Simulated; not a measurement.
# Migration path: V_O in TiO₂

An O vacancy in TiO₂ (Pbcn), in a supercell of 96 atoms with charge +2. A path for an O atom between two relaxed sites was found by the nudged elastic band method with three images, the highest of which climbs to the saddle (PBEsol). Points are images; the line only guides the eye.

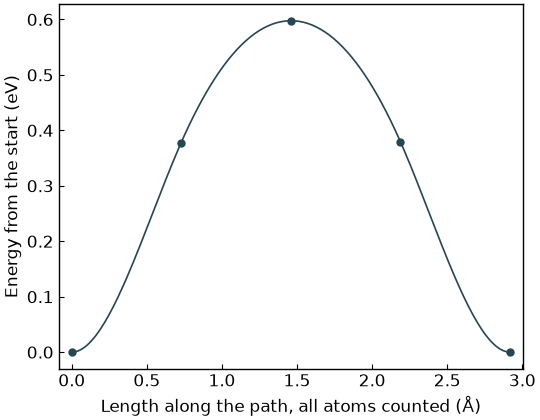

The barrier is 0.60 eV, the same both ways to within 0.01 eV. At the highest image the moving O atom is 1.79 Å from its nearest neighbour, a Ti atom, against 1.94 Å at the start. With an assumed attempt frequency of 10¹³ per second, that means about 1.7 × 10⁹ hops per second at 800 K. No image-charge correction is applied; it largely cancels along a path at fixed charge. The host's structure is taken as given; whether TiO₂ has it at room conditions isn't tested.

Values given without a source come from calculations.

Measured cost: 8.4 min on 8 threads of Arm Neoverse V2, shared host (nudged elastic band, PBEsol, Ti32O63, 95 atoms, charge +2, k-mesh 1×1×1, cutoff 420 eV).
